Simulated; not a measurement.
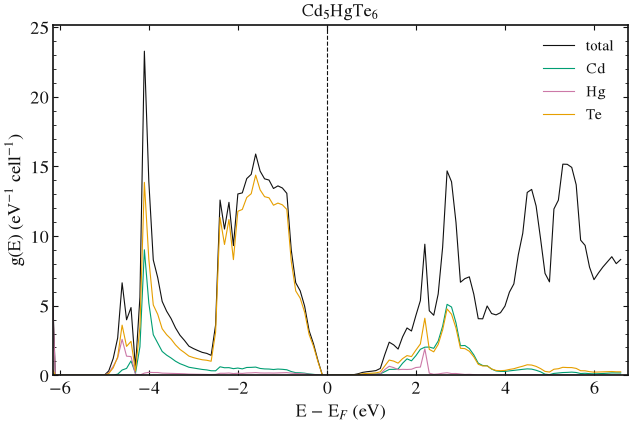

Write a caption that states what the plot shows.

Density of states of Cd₅HgTe₆, space group P-4m2, 12 atoms in the cell. Method: DFT PBE, scalar-relativistic, plane waves, PAW, no spin polarisation, 8×8×2 k mesh. Energies are counted from the Fermi level. The partial curves are projected on Löwdin-orthogonalised atomic shells; they sum to less than the total at higher energies, where shells without a projector contribute.

There is a gap; over the k points computed it is 0.30 eV. By projected weight, the top eV of the valence band is Te almost alone. The upper group of valence states starts about 4.6 eV under the valence-band top (which lies at −0.1 eV on this axis), with a gap beneath it; it holds about 36 electrons a cell. The tallest peak in the window is at −4.1 eV; by projected weight it is Te (60 %) and Cd (40 %).

The structure is an invented one, so it need not be a known or stable phase. Spin-orbit coupling is left out, which matters for Hg and Te.

Time and hardware: the PBE single point behind this (12 atoms in its input) took 12 min on one thread of Intel Xeon Platinum 8375C (Ice Lake), with a peak memory of 2.4 GiB. The host was shared with other jobs. The program was a development build.
